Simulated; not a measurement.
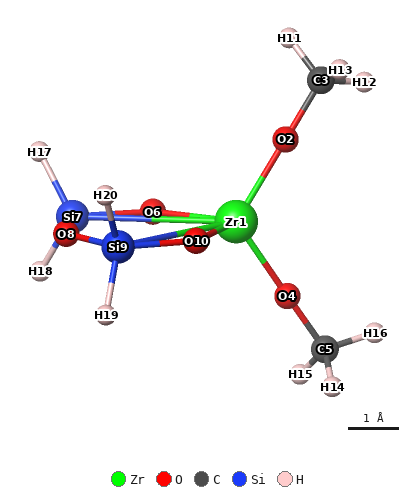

Fig. 1: The structure as given in the input (ball-and-stick view, seen at a tilt; atoms are numbered from 1 in the order of the input). Sticks mark near contacts.

## Run report: C2H10O5Si2Zr, molecular dynamics (part 1 of 2)

C2H10O5Si2Zr ((OMe)2Zr(OSiH2)2O), computed with RKS BLYP-d3bjatm/def2-SVP.

The geometry comes from this level: PBE-D4/def2-SVP. Figures and captions count atoms from 1; the log counts them from 0 in places.

## Input file
```yaml
crystal:
  periodic: [false, false, false]
  atoms:
    - {symbol: Zr, position_ang: [-0.380117, 0.106238, 0.010674]}
    - {symbol: O, position_ang: [-1.763703, -1.077071, 0.668029]}
    - {symbol: C, position_ang: [-2.757730, -1.932306, 1.142155]}
    - {symbol: O, position_ang: [-1.050691, 1.825948, -0.572616]}
    - {symbol: C, position_ang: [-1.547124, 3.061944, -0.985716]}
    - {symbol: O, position_ang: [0.690624, -0.765371, -1.409045]}
    - {symbol: Si, position_ang: [2.297588, -1.221357, -1.532656]}
    - {symbol: O, position_ang: [3.092107, -0.815091, -0.110805]}
    - {symbol: Si, position_ang: [2.698168, -0.092239, 1.352164]}
    - {symbol: O, position_ang: [1.073593, 0.315663, 1.339158]}
    - {symbol: H, position_ang: [-2.566142, -2.983199, 0.824958]}
    - {symbol: H, position_ang: [-3.761284, -1.637550, 0.757330]}
    - {symbol: H, position_ang: [-2.802381, -1.917026, 2.255529]}
    - {symbol: H, position_ang: [-1.163091, 3.883990, -0.339843]}
    - {symbol: H, position_ang: [-1.242623, 3.285192, -2.033381]}
    - {symbol: H, position_ang: [-2.660030, 3.086139, -0.941696]}
    - {symbol: H, position_ang: [2.392199, -2.706342, -1.724580]}
    - {symbol: H, position_ang: [2.948977, -0.490623, -2.669619]}
    - {symbol: H, position_ang: [3.532755, 1.144048, 1.513353]}
    - {symbol: H, position_ang: [2.968927, -1.070986, 2.456616]}
basis:
  gaussian: {orbitals: def2-SVP}
hamiltonian: {xc: {name: BLYP}, dispersion: d3bjatm}
md: {timestep: 1 fs, n_steps: 15, ensemble: nvt_langevin, temperature: 1000, initial_velocities: maxwell_boltzmann, friction: 0.01, seed: 514}
scf: {omitted_lower_state_checks: [starts]}
```

Launch command:
```bash
dft run in.yaml --threads 2 --pin off --events-out ev --progress --plain --max-ram 20480MiB --backend cuda --devices 0, --max-vram 18GiB
```

## The program's output
```
Functional definition: BLYP
  name "BLYP"
  cite "Becke, Phys. Rev. A 38, 3098 (1988) doi:10.1103/PhysRevA.38.3098"
  cite "Lee, Yang & Parr, Phys. Rev. B 37, 785 (1988) doi:10.1103/PhysRevB.37.785"
  parameter beta = 0.0042
  parameter a = 0.04918
  parameter b = 0.132
  parameter c = 0.2533
  parameter d = 0.349
  exchange = b88_x(beta = beta)
  correlation = lyp_c(a = a, b = b, c = c, d = d)
these checks for a lower state are left out or cut short: starts
2281 factors; their error is unknown
mean field evaluation 1: about -29468.6522 eV, gradient 1.3e2 eV
mean field evaluation 2: about -29226.2824 eV, gradient 3.5e2 eV
mean field evaluation 4: about -29498.3468 eV, gradient 3.5e1 eV
mean field evaluation 8: about -29500.8979 eV, gradient 5.1e-1 eV
mean field evaluation 16: about -29500.7880 eV, gradient 3.2e-3 eV
mean field -29500.78798803 eV, -1084.1339622079 hartree, gradient 4.4e-5 eV, S^2 0.000000; 0 other end points of the search recorded, 0 dependent functions left out
the calculation of the forces begins
reference -29500.78856977 eV, -1084.1339835864 hartree; 51, 51 occupied and 164, 164 virtual orbitals, 2281 factors
md step     0: t =     0.00 fs  T =   950.0 K  F+E_penalty+E_count = -29501.90836050 eV  E_kin = 2.455940 eV  (32 SCF iters)
these checks for a lower state are left out or cut short: starts, cluster_reference, orbital_swaps, neighbouring_geometries, increment
2281 factors; their error is unknown
mean field -29500.66237363 eV, -1084.1293459636 hartree, gradient 2.4e-5 eV, S^2 0.000000; 0 other end points of the search recorded, 0 dependent functions left out
[... from here on the field's lines of each further geometry are left out, up to the last ...]
md step     1: t =     1.00 fs  T =   880.1 K  F+E_penalty+E_count = -29501.78408146 eV  E_kin = 2.275116 eV  (33 SCF iters, 3 dispersion substeps)
md step     2: t =     2.00 fs  T =   730.8 K  F+E_penalty+E_count = -29501.48681213 eV  E_kin = 1.889137 eV  (33 SCF iters, 3 dispersion substeps)
md step     3: t =     3.00 fs  T =   653.4 K  F+E_penalty+E_count = -29501.24609264 eV  E_kin = 1.689248 eV  (34 SCF iters, 3 dispersion substeps)
md step     4: t =     4.00 fs  T =   600.0 K  F+E_penalty+E_count = -29501.12481961 eV  E_kin = 1.551204 eV  (33 SCF iters, 3 dispersion substeps)
md step     5: t =     5.00 fs  T =   561.3 K  F+E_penalty+E_count = -29501.00989054 eV  E_kin = 1.450950 eV  (34 SCF iters, 3 dispersion substeps)
md step     6: t =     6.00 fs  T =   496.5 K  F+E_penalty+E_count = -29500.85129040 eV  E_kin = 1.283646 eV  (34 SCF iters, 3 dispersion substeps)
md step     7: t =     7.00 fs  T =   451.3 K  F+E_penalty+E_count = -29500.67287232 eV  E_kin = 1.166603 eV  (34 SCF iters, 3 dispersion substeps)
md step     8: t =     8.00 fs  T =   412.2 K  F+E_penalty+E_count = -29500.57189693 eV  E_kin = 1.065658 eV  (35 SCF iters, 3 dispersion substeps)
md step     9: t =     9.00 fs  T =   452.5 K  F+E_penalty+E_count = -29500.61611343 eV  E_kin = 1.169810 eV  (33 SCF iters, 3 dispersion substeps)
md step    10: t =    10.00 fs  T =   508.8 K  F+E_penalty+E_count = -29500.78740394 eV  E_kin = 1.315280 eV  (34 SCF iters, 3 dispersion substeps)
md step    11: t =    11.00 fs  T =   624.5 K  F+E_penalty+E_count = -29500.97387423 eV  E_kin = 1.614415 eV  (33 SCF iters, 3 dispersion substeps)
md step    12: t =    12.00 fs  T =   616.1 K  F+E_penalty+E_count = -29501.04216637 eV  E_kin = 1.592698 eV  (34 SCF iters, 3 dispersion substeps)
md step    13: t =    13.00 fs  T =   589.7 K  F+E_penalty+E_count = -29500.97552310 eV  E_kin = 1.524492 eV  (34 SCF iters, 3 dispersion substeps)
md step    14: t =    14.00 fs  T =   546.6 K  F+E_penalty+E_count = -29500.92040395 eV  E_kin = 1.413190 eV  (34 SCF iters, 3 dispersion substeps)
the calculation of the forces begins
reference -29499.85149537 eV, -1084.0995467373 hartree; 51, 51 occupied and 164, 164 virtual orbitals, 2281 factors
these checks for a lower state are left out or cut short: starts
2281 factors; their error is unknown
mean field evaluation 128: about -29499.9652 eV, gradient 1.9e-1 eV
mean field -29499.85091678 eV, -1084.0995254744 hartree, gradient 1.3e-5 eV, S^2 0.000000; 0 other end points of the search recorded, 0 dependent functions left out
the calculation of the forces begins
reference -29499.85149537 eV, -1084.0995467373 hartree; 51, 51 occupied and 164, 164 virtual orbitals, 2281 factors
md step    15: t =    15.00 fs  T =   582.8 K  F+E_penalty+E_count = -29500.96394927 eV  E_kin = 1.506635 eV  (15 SCF iters, 3 dispersion substeps)
```

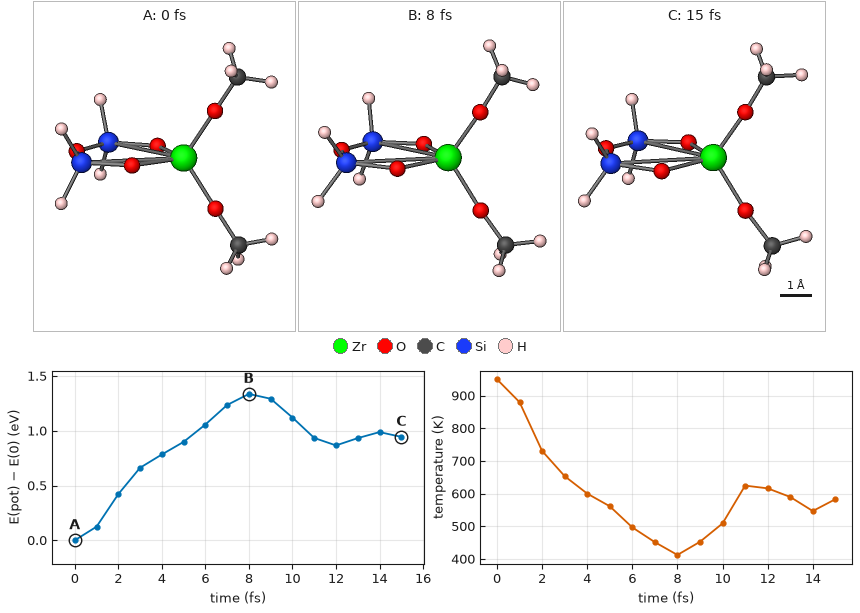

Fig. 2: Frames of the molecular dynamics (ball-and-stick, seen at a tilt) above the curves, on which the letters mark them. The trajectory kept here has 16 frames over 15 fs. The temperature starts at 950 K, ranges from 412 to 950 K and averages 542 K over the second half. The potential energy ends 0.944 eV above its first value. After an unweighted best fit of the last frame on the first, the root-mean-square displacement is 0.20 Å, and H19 has moved furthest (0.42 Å).

```
Total energy: -29500.96452787 eV, -1084.1404499271 hartree
Atom 0 at    -0.385742     0.117717     0.079593 Å, force     1.872104     2.526102    -2.178767 eV/Å
Atom 1 at    -1.768515    -1.028785     0.592162 Å, force    -1.233173    -1.061315     0.502612 eV/Å
Atom 2 at    -2.710879    -1.956418     0.949797 Å, force    -3.393476     0.106567     0.574773 eV/Å
Atom 3 at    -1.032758     1.911298    -0.540293 Å, force    -0.158828    -0.159839    -0.193765 eV/Å
Atom 4 at    -1.621668     3.123459    -1.031512 Å, force     1.323217     1.000857     0.120379 eV/Å
Atom 5 at     0.635735    -0.874085    -1.406884 Å, force     0.332148     0.362887     1.047760 eV/Å
Atom 6 at     2.288437    -1.287589    -1.499526 Å, force    -1.107389     0.340570    -0.906627 eV/Å
Atom 7 at     3.088891    -0.935703    -0.090370 Å, force    -0.139328    -0.762838     0.215759 eV/Å
Atom 8 at     2.735573    -0.102494     1.281206 Å, force    -0.587348     0.836162     1.808503 eV/Å
Atom 9 at     1.109869     0.499366     1.355117 Å, force     1.101343    -0.876846    -0.470304 eV/Å
Atom 10 at    -2.486751    -2.973659     0.721325 Å, force     1.213386    -1.469501    -0.286368 eV/Å
Atom 11 at    -3.753236    -1.914094     0.373013 Å, force     1.508839     0.769983     0.767112 eV/Å
Atom 12 at    -2.969696    -1.933456     2.057394 Å, force     0.226583     0.193644    -0.661172 eV/Å
Atom 13 at    -1.390145     4.004430    -0.301743 Å, force    -0.464890    -1.138595    -0.596629 eV/Å
Atom 14 at    -1.085769     3.520281    -2.019568 Å, force    -1.130530    -1.045952     1.275875 eV/Å
Atom 15 at    -2.746553     3.020304    -1.125385 Å, force     0.742071     0.124653    -0.230427 eV/Å
Atom 16 at     2.342517    -2.748106    -1.850742 Å, force     0.217868     0.178460     0.071275 eV/Å
Atom 17 at     2.984263    -0.333999    -2.407873 Å, force    -0.052897    -0.234837    -0.531037 eV/Å
Atom 18 at     3.783063     0.944682     1.336763 Å, force    -0.115332     0.513092    -0.043556 eV/Å
Atom 19 at     2.940877    -0.909505     2.538861 Å, force    -0.154369    -0.203253    -0.285397 eV/Å
Dipole moment:    -0.549525    -0.086137     0.042229 e Å
Checks for a lower state left out: starts
```

## Trajectory as extended XYZ (Å, eV, eV/Å), 16 frames, from step=0 to step=15
```
20
Properties=species:S:1:pos:R:3:forces:R:3 step=0 time_fs=0.0 energy=-29501.90836 temperature=950.0
Zr   -0.3801    0.1062    0.0107   -0.0556   0.0172   0.0017
O    -1.7637   -1.0771    0.6680    0.0089   0.0069  -0.0019
C    -2.7577   -1.9323    1.1422   -0.2523  -0.2199   0.1223
O    -1.0507    1.8259   -0.5726    0.0040  -0.0038   0.0011
C    -1.5471    3.0619   -0.9857   -0.1153   0.3004  -0.1000
O     0.6906   -0.7654   -1.4090    0.0739  -0.0885  -0.1659
Si    2.2976   -1.2214   -1.5327    0.1193  -0.1174  -0.1995
O     3.0921   -0.8151   -0.1108    0.0108  -0.0029  -0.0008
Si    2.6982   -0.0922    1.3522    0.1738   0.0394   0.1881
O     1.0736    0.3157    1.3392    0.1183   0.0381   0.1597
H    -2.5661   -2.9832    0.8250   -0.0081   0.0201   0.0039
H    -3.7613   -1.6376    0.7573    0.0179  -0.0056   0.0073
H    -2.8024   -1.9170    2.2555    0.0023   0.0003  -0.0218
H    -1.1631    3.8840   -0.3398   -0.0012  -0.0046   0.0028
H    -1.2426    3.2852   -2.0334   -0.0037  -0.0031  -0.0019
H    -2.6600    3.0861   -0.9417    0.0050  -0.0032   0.0004
H     2.3922   -2.7063   -1.7246   -0.0053   0.0755   0.0116
H     2.9490   -0.4906   -2.6696   -0.0338  -0.0347   0.0602
H     3.5328    1.1440    1.5134   -0.0439  -0.0629  -0.0094
H     2.9689   -1.0710    2.4566   -0.0151   0.0489  -0.0577
20
Properties=species:S:1:pos:R:3:forces:R:3 step=1 time_fs=1.0 energy=-29501.78408 temperature=880.1
Zr   -0.3792    0.1058    0.0160   -0.0620   0.3417  -0.2498
O    -1.7649   -1.0685    0.6600    0.0389  -0.1962   0.2838
C    -2.7536   -1.9393    1.1346   -1.1296   1.9091   0.2078
O    -1.0507    1.8334   -0.5782    0.0085  -0.2913   0.4563
C    -1.5512    3.0650   -0.9762   -0.3712   0.0949  -1.4653
O     0.6802   -0.7725   -1.4112    0.3415  -0.1142  -0.1327
Si    2.2992   -1.2280   -1.5277   -0.1448   0.7347  -0.2322
O     3.0906   -0.8194   -0.1070    0.0100  -0.1911  -0.1333
Si    2.7005   -0.0954    1.3441    0.0615  -0.1440   0.6139
O     1.0748    0.3270    1.3371    0.3226  -0.0125   0.2083
H    -2.5511   -2.9377    0.8351    0.2362  -1.6619  -0.5612
H    -3.7495   -1.5965    0.7090    0.4183  -0.4701   0.3316
H    -2.8367   -1.9242    2.2476    0.0849   0.1035  -0.0754
H    -1.2065    3.9031   -0.3465    0.1777   0.1375   0.1833
H    -1.2300    3.2366   -2.0486   -0.0513   0.2756   0.5220
H    -2.6732    3.0950   -1.0189    0.2003  -0.1324   0.2712
H     2.3629   -2.6753   -1.7312    0.0930  -0.5780  -0.0783
H     2.9857   -0.4623   -2.6293   -0.1455  -0.1513   0.0586
H     3.5611    1.1050    1.5005    0.0313   0.2090   0.0083
H     2.9839   -1.0664    2.4699   -0.1205   0.1368  -0.2169
20
Properties=species:S:1:pos:R:3:forces:R:3 step=2 time_fs=2.0 energy=-29501.48681 temperature=730.8
Zr   -0.3784    0.1051    0.0220   -0.0371   0.6590  -0.5133
O    -1.7656   -1.0599    0.6526    0.0187  -0.4135   0.5578
C    -2.7501   -1.9448    1.1271   -1.8303   3.8178   0.4782
O    -1.0504    1.8406   -0.5820   -0.0110  -0.5465   0.8802
C    -1.5557    3.0683   -0.9669   -0.6915  -0.0292  -2.4857
O     0.6708   -0.7797   -1.4125    0.5751  -0.1307  -0.0905
Si    2.3009   -1.2343   -1.5227   -0.3448   1.5179  -0.3011
O     3.0893   -0.8244   -0.1034    0.0157  -0.3763  -0.2617
Si    2.7024   -0.0995    1.3364   -0.0343  -0.2042   1.0213
O     1.0754    0.3384    1.3353    0.5392  -0.0673   0.2590
H    -2.5352   -2.9063    0.8399    0.4963  -3.1348  -1.0417
H    -3.7341   -1.5583    0.6681    0.6305  -0.8846   0.5695
H    -2.8691   -1.9279    2.2445    0.1877   0.1622  -0.2904
H    -1.2461    3.9261   -0.3534    0.3019   0.1615   0.2909
H    -1.2193    3.1913   -2.0538   -0.0594   0.5944   0.7895
H    -2.6864    3.1087   -1.0882    0.4899  -0.2739   0.5498
H     2.3383   -2.6517   -1.7388    0.1650  -1.1584  -0.1695
H     3.0200   -0.4357   -2.5927   -0.2711  -0.2841   0.0808
H     3.5897    1.0700    1.4900    0.0706   0.4024   0.0151
H     2.9955   -1.0618    2.4810   -0.2111   0.1886  -0.3381
20
Properties=species:S:1:pos:R:3:forces:R:3 step=3 time_fs=3.0 energy=-29501.24609 temperature=653.4
Zr   -0.3777    0.1048    0.0285    0.0124   0.9534  -0.7855
O    -1.7660   -1.0527    0.6455   -0.0134  -0.5905   0.7901
C    -2.7477   -1.9471    1.1192   -1.9310   3.9307   0.5228
O    -1.0493    1.8484   -0.5847   -0.0186  -0.8190   1.2820
C    -1.5598    3.0720   -0.9588   -0.9325   0.0000  -3.1816
O     0.6631   -0.7875   -1.4135    0.7266  -0.1129  -0.0222
Si    2.3020   -1.2393   -1.5180   -0.4903   1.9898  -0.3923
O     3.0876   -0.8302   -0.1006    0.0289  -0.5445  -0.3573
Si    2.7039   -0.1042    1.3287   -0.0771  -0.1212   1.3909
O     1.0756    0.3501    1.3344    0.7541  -0.1220   0.2958
H    -2.5138   -2.9087    0.8334    0.4175  -2.9433  -0.9793
H    -3.7117   -1.5298    0.6346    0.5763  -1.1567   0.6717
H    -2.8976   -1.9281    2.2463    0.3061   0.1724  -0.6472
H    -1.2790    3.9528   -0.3598    0.3540   0.0258   0.2867
H    -1.2090    3.1497   -2.0519   -0.0590   0.9193   0.8817
H    -2.6968    3.1216   -1.1471    0.7476  -0.3915   0.8107
H     2.3173   -2.6397   -1.7481    0.2134  -1.4920  -0.2326
H     3.0503   -0.4135   -2.5568   -0.3733  -0.3865   0.0668
H     3.6226    1.0388    1.4793    0.0378   0.4896   0.0103
H     3.0016   -1.0556    2.4893   -0.2797   0.1992  -0.4115
20
Properties=species:S:1:pos:R:3:forces:R:3 step=4 time_fs=4.0 energy=-29501.12482 temperature=600.0
Zr   -0.3772    0.1053    0.0347    0.0894   1.2102  -1.0362
O    -1.7659   -1.0465    0.6392   -0.0451  -0.7193   0.9703
C    -2.7462   -1.9457    1.1109   -1.3761   2.3154   0.1021
O    -1.0471    1.8565   -0.5870   -0.0074  -1.1332   1.6353
C    -1.5651    3.0747   -0.9526   -0.9898   0.1344  -3.5781
O     0.6562   -0.7957   -1.4147    0.8423  -0.0794   0.0636
Si    2.3032   -1.2430   -1.5131   -0.6368   2.0265  -0.5518
O     3.0853   -0.8372   -0.0982    0.0556  -0.6903  -0.4023
Si    2.7050   -0.1083    1.3208   -0.0354   0.1015   1.7547
O     1.0757    0.3631    1.3353    0.9469  -0.1847   0.3020
H    -2.4898   -2.9441    0.8154   -0.0180  -1.2401  -0.4323
H    -3.6822   -1.5178    0.6070    0.2501  -1.2177   0.6092
H    -2.9224   -1.9240    2.2408    0.4061   0.1525  -0.8142
H    -1.3043    3.9756   -0.3650    0.3610  -0.1495   0.2400
H    -1.2018    3.1164   -2.0436   -0.0302   1.2037   0.8102
H    -2.6999    3.1302   -1.1945    0.8111  -0.4769   1.0222
H     2.3016   -2.6430   -1.7583    0.2473  -1.4349  -0.2389
H     3.0755   -0.3926   -2.5207   -0.4514  -0.4666   0.0235
H     3.6586    1.0148    1.4676   -0.0814   0.4598  -0.0125
H     3.0073   -1.0453    2.4972   -0.3382   0.1886  -0.4667
```

The run behind this (20 atoms in its input) took 64 s (wall time) on one NVIDIA H100 GPU, with 2 threads of AMD EPYC 7R13. The host and GPU were shared with other jobs. The program was a development build.
